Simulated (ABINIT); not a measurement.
# The band structure of Ca₃BiN

Ca₃BiN in the cubic space group Pm3̄m; a = 4.888 Å. These bands were calculated in ABINIT with the LDA functional (a plane-wave cutoff of 980 eV). Dots are the computed points. Zero is the top of the valence band.

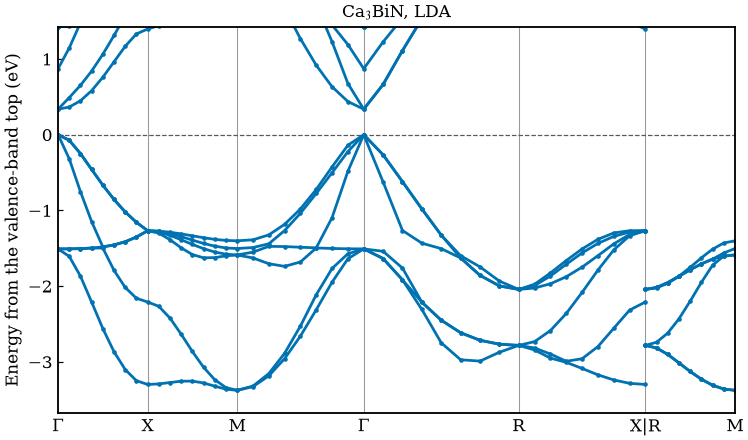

Both band edges lie at Γ on this path. The gap is 0.34 eV and direct on this path, to within 0.01 eV. The uppermost set of filled bands, six in number, spans 3.4 eV on these lines. Spin–orbit coupling is left out; with Bi in the crystal it would split and shift some of these bands, gaps included.

Measured cost of this study's runs, whether or not they are used above (ABINIT, LDA, Ca3BiN, 5 atoms, cutoff 36 Ha), all on 4 MPI ranks of Arm Neoverse V1, shared host:

| run | k-mesh | wall time |
| --- | --- | --- |
| SCF | 4×4×4 | 40 s |
| bands | – | 1.7 min |

Each time is that of one step. Some steps read the files of earlier runs, which need not all be listed here.
